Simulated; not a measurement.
**Atomic calculation, with input and output: Cl⁺**

Cl⁺ (Z = 17, 16 electrons) in the configuration [Ne] 3s2 3p4 (3p1/2: 2, 3p3/2: 2). Computed at this level: Dirac Kohn-Sham, PBE, spin-unpolarised, spherical densities, finite nucleus (the in-house radial solver).

**Log**
```
1s1/2   1   2.0000        -101.57747386
2s1/2   1   2.0000          -9.75539755
2p1/2   1   2.0000          -7.55390563
2p3/2   1   4.0000          -7.49148332
3s1/2   1   2.0000          -1.17880841
3p1/2   1   2.0000          -0.71685441
3p3/2   1   2.0000          -0.71161540
Etot -460.9278589167141
Ekin 463.3638559414686
Encl -1092.6566863061153
Eh 196.08148618608215
Exc -27.716514738149616
err 1.4781732803692394e-09
it 13
```

**Slater integrals of the outer shells (hartree)**

```tsv
integral	value
F0(3p3/2,3p3/2)	0.5298
F2(3p3/2,3p3/2)	0.2659
F0(3p3/2,3p1/2)	0.5310
F2(3p3/2,3p1/2)	0.2665
G0(3p3/2,3p1/2)	0.5309
G2(3p3/2,3p1/2)	0.2664
F0(3p3/2,3s1/2)	0.5640
G1(3p3/2,3s1/2)	0.3721
F0(3p3/2,2p3/2)	0.7251
F2(3p3/2,2p3/2)	0.1216
G0(3p3/2,2p3/2)	0.0481
G2(3p3/2,2p3/2)	0.0481
F0(3p1/2,3p1/2)	0.5322
F2(3p1/2,3p1/2)	0.2670
```

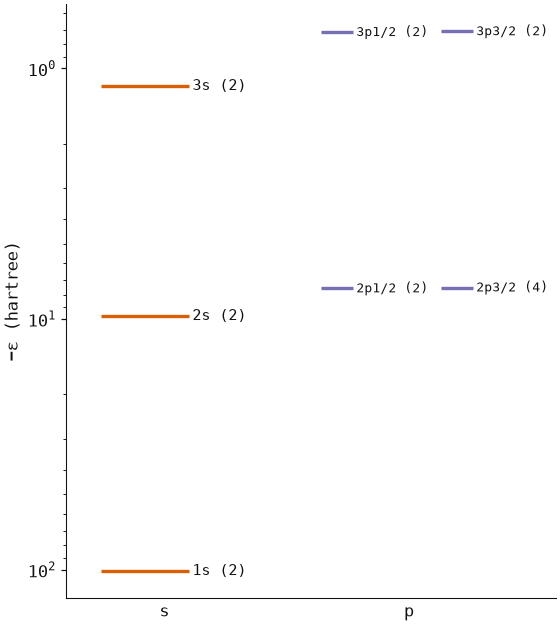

**Figure 1.** All occupied levels, on a logarithmic scale of binding energy, are drawn by angular momentum (occupations in brackets, the lower j at the left of each column). The highest occupied level is 3p3/2 at −0.712 hartree. The highest 5 occupied levels, from the top down, are 3p3/2 (−0.712 hartree), 3p1/2 (−0.717 hartree), 3s (−1.18 hartree), 2p3/2 (−7.49 hartree), 2p1/2 (−7.55 hartree). Spin-orbit splittings: 3p 0.00524 hartree, 2p 0.0624 hartree. The measured ionisation energy (NIST) is 23.8 eV; minus the highest level, 19.4 eV, lies 19 % below it, as is usual for a semilocal functional, whose potential decays too fast.

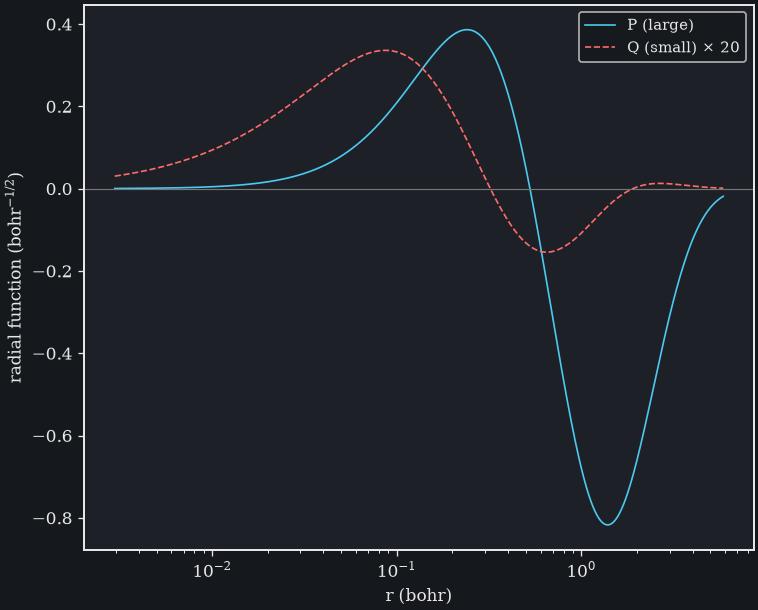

**Figure 2.** The large and small radial components of one occupied spinor. It is 3p1/2. The spinor has κ = 1: the large component has l = 1 and 1 radial node (r = 0.526 bohr), the small one has l = 0. The small component carries 0.0075 % of the norm; ⟨r⟩ = 1.70 bohr and the eigenvalue is −19.5 eV. The nodes of P give n − l − 1 and its extent picks the shell; Q has as many nodes as P for κ < 0 and one more for κ > 0.

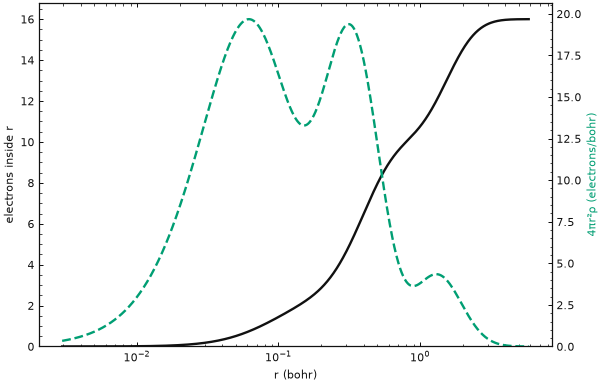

**Figure 3.** The number of electrons inside radius r (solid) and the radial density 4πr²ρ (dashed). The count levels off at 16 electrons. Half of them lie within 0.503 bohr, 90 % within 1.96 bohr and 99 % within 3.22 bohr. The radial density has minima at 0.152 and 0.895 bohr, where the count stands at 2.2 and 10.4; these part the shells that the density resolves.

**Input file**
```
Z 17
configuration [Ne] 3s2 3p4
relativity Dirac
functional pbe,pbe
spin unpolarised
j_filling energy
nucleus finite rms 3.3654 fm
c 137.035999084
```

Energies in input and log are in hartree, lengths in bohr (the nuclear radius in fm).

**Results in brief**

| quantity | value |
| --- | --- |
| outcome | converged |
| total energy | −460.927859 hartree |
| kinetic energy | 463.363856 hartree |
| electron–nucleus energy | −1092.6567 hartree |
| Hartree energy | 196.081486 hartree |
| exchange–correlation energy | −27.716515 hartree |
| radius at density 0.001 e/bohr³ | 3.57 bohr |
| SCF iterations | 13 |
| hardware | 1 CPU thread, shared host |

The run behind this needed 0.07 s (wall time) on one thread (processor not recorded).
